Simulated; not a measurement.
System: TlSn, space group P4/mmm (No. 123).

Input of the run:
```
crystal:
  lattice:
    - [3.2676501699, 0.0, 0.0]
    - [0.0, 3.2676501699, 0.0]
    - [0.0, 0.0, 4.9874559188]
  atoms:
    - { symbol: Tl, position: [0.0, 0.0, 0.0] }
    - { symbol: Sn, position: [0.5, 0.5, 0.5] }
basis:
  ecutwfc: 420
kpoints:
  mp_grid: { grid: [12, 12, 10] }
hamiltonian:
  xc: lda
scf:
  occupations: { method: fermi_dirac, width: 0.15 }
output:
  forces: true
  stress: true
  eigenvalues: true
elastic:
  mode: relaxed_ion
  amplitude: 0.005
```

Run as:
```bash
dft run input.yaml --threads 1 --pin off --max-ram 3072MiB --backend cpu --events-out ev --progress --plain --runs-dir out
```

Calculation: elastic stress-strain coefficients at zero temperature from small strains of the given cell, Voigt order xx yy zz yz xz xy, Cartesian axes of the cell vectors; plane waves with PAW datasets, Γ-centred k mesh. Level: LDA, no spin polarisation.

wave cutoff 420 eV; k mesh 12×12×10; occupations Fermi–Dirac; smearing width 0.15 eV; ions relaxed; strain amplitude 0.005.

Describe the result: the stiffness matrix in Voigt order.

Its least eigenvalue is close to zero (−2.0 GPa), so the crystal is at the edge of mechanical stability.

Stiffness matrix C (GPa), Voigt order:
```csv
,xx,yy,zz,yz,xz,xy
xx,82.8,24.6,45.0,0.0,0.0,0.0
yy,24.6,82.8,45.0,0.0,0.0,0.0
zz,45.0,45.0,58.1,0.0,0.0,0.0
yz,0.0,0.0,0.0,9.1,0.0,0.0
xz,0.0,0.0,0.0,0.0,9.1,0.0
xy,0.0,0.0,0.0,0.0,0.0,-2.0
```

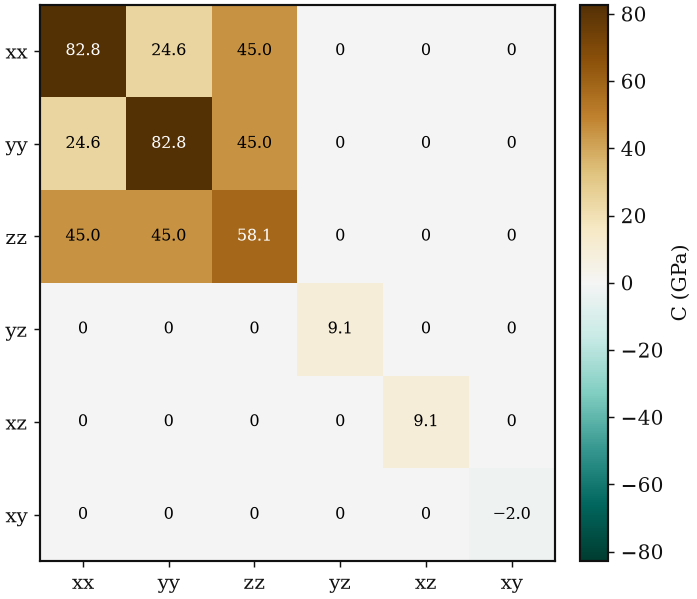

Keep in mind: elastic constants loosely converged; metal sensitive to the k mesh.

Timing: the LDA elastic-constant run behind this (2 atoms in its input) needed 3.7 min on one thread of Arm Neoverse V1, with a peak memory of 0.64 GiB. The host was shared, and the program was a development build.
